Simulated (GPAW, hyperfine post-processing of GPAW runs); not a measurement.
# Reading the 1H spectrum of Mn(OH)2 (Pyrochroite)

Calculated values: DFT, revPBE+U, plane-wave PAW, GPAW setups, collinear spin, scalar-relativistic (GPAW), contact and point-dipole shifts scaled to 330 K with Θ = 0 K (a pure Curie law); spin-only moments, above the ordering temperature.

```xyz
10
Lattice="3.2500 0.0000 0.0000 -3.2500 5.6292 0.0000 0.0000 0.0000 4.4800" Properties=species:S:1:pos:R:3 pbc="T T T"
Mn    0.0000    0.0000    0.0000
Mn   -1.6250    2.8146    0.0000
O     1.6249    0.9383    3.3686
O    -0.0002    3.7526    3.3686
O     0.0002    1.8766    1.1114
O    -1.6249    4.6909    1.1114
H     1.6250    0.9382    2.3948
H     0.0000    3.7528    2.3948
H     0.0000    1.8764    2.0852
H    -1.6250    4.6909    2.0852
```

1H MAS at 2.35 T (100.1 MHz), 30 kHz, 330 K; contact and dipolar shift alone, no orbital or quadrupolar part; lines under 1.5 % of the strongest are left out. NMR lines, with heights relative to the strongest:

```
position (ppm)  intensity
        -901.5        5.0
        -601.7         19
        -301.8         66
          -2.0        100
         297.8         68
         597.6         47
         897.5         16
        1197.3         31
        1497.1         41
        1797.0         23
        2096.8         22
        2396.6         35
        2696.4         13
        2996.3         24
        3296.1         26
        3595.9         25
        3895.8         17
        4195.6         10
        4495.4        4.3
        4795.2        1.7
```

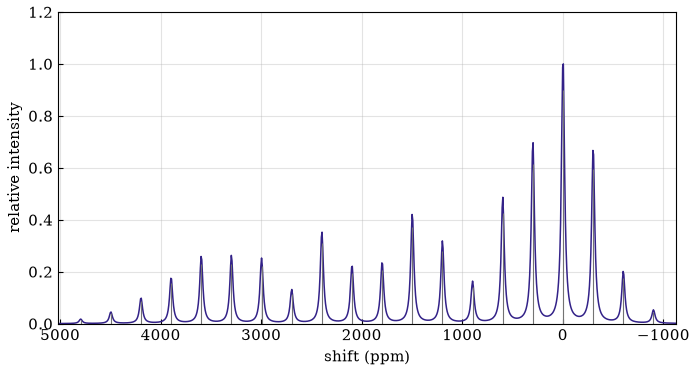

The NMR spectrum, broadened with Lorentzians of width 37 ppm; bars mark the lines.

Q: Find the isotropic shifts among the lines and assign them to the H sites.

Sidebands are spaced by 300 ppm (the spinning rate over the resonance of 100.1 MHz). An isotropic line need not be the tallest: it is the area-weighted centre of its own family of sidebands, and the one that stays put when the rate is changed. Isotropic shifts: 1197 ppm for atom 7 and the 3 atoms equivalent to it (3 Mn through links of 121° (3)), reduced anisotropy 3174 ppm.

Run time: 3.9 min on 4 MPI ranks of Arm Neoverse N1, shared host (GPAW, SCF, revPBE+U, spin-polarised, MnH2O2, 10 atoms, k-mesh 7×7×4, cutoff 500 eV).

[Logs are printed without paths, hosts, clocks, repeated set-up lines and the standing remarks that a program may print on its own settings, such as how far it seeks lower states.]

[Hosts, paths, dates, database ids (printed as entryN), source tags and the programs' standing remarks are cut or masked in the printed files.]
